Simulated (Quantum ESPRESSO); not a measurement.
# X-ray absorption near the Ti K edge of TiRu with and without a core hole

TiRu (space group Pm3̄m, No. 221), with a = 3.067 Å. The nearest neighbours of the Ti atom in question are eight Ru at 2.66 Å and six Ti at 3.07 Å. The Ti K edge was computed with LDA in Quantum ESPRESSO's XSpectra, from dipole transitions into the empty bands. Each line is drawn as a Lorentzian of 0.47 eV half width that widens to 1.75 eV at 25 eV.

Both curves are for the same site and scaled to the same mean over the first 20 eV, so a change of the whole doesn't show. Each counts energy from its own Fermi level.

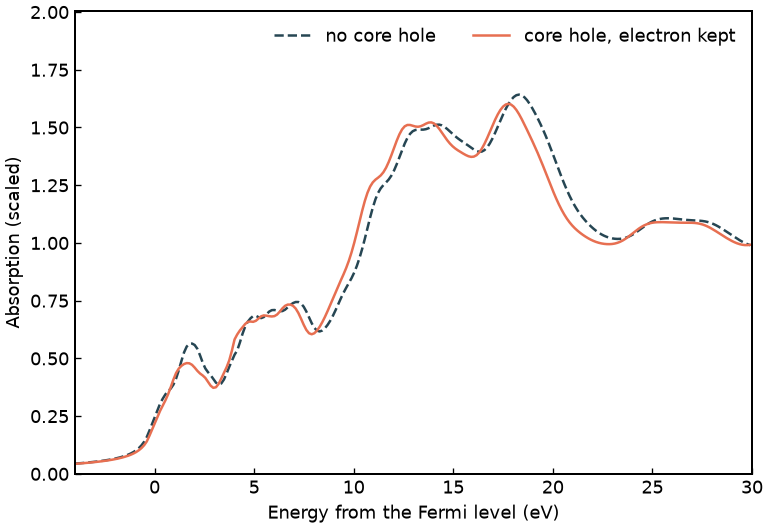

Point by point the curves differ by up to 10 % of the greatest height. A strong maximum moves from 14.2 to 13.8 eV. Quadrupole transitions into the 3d states, which add to the pre-edge, are left out. Only 6.1 Å part a hole from its images, so a larger cell could change the shape somewhat.

Measured cost of the runs behind these results (LDA, TiRu, cutoff 52 Ry), all on 4 MPI ranks of Arm Neoverse V1, shared host:

| program | run | atoms | k-mesh | core hole | wall time |
| --- | --- | --- | --- | --- | --- |
| Quantum ESPRESSO's pw.x | SCF | 2 | 9×9×9 | – | 5.1 s |
| Quantum ESPRESSO's xspectra.x | absorption spectrum | 2 | 8×8×8 | – | 18 s |
| Quantum ESPRESSO's pw.x | SCF | 16 | 4×4×4 | XCH | 3.1 min |
| Quantum ESPRESSO's xspectra.x | absorption spectrum | 16 | 4×4×4 | XCH | 2.5 min |

Each time is that of one step. Some steps read the files of earlier runs, which need not all be listed here.

[This study's Quantum ESPRESSO runs used version 7.5.]
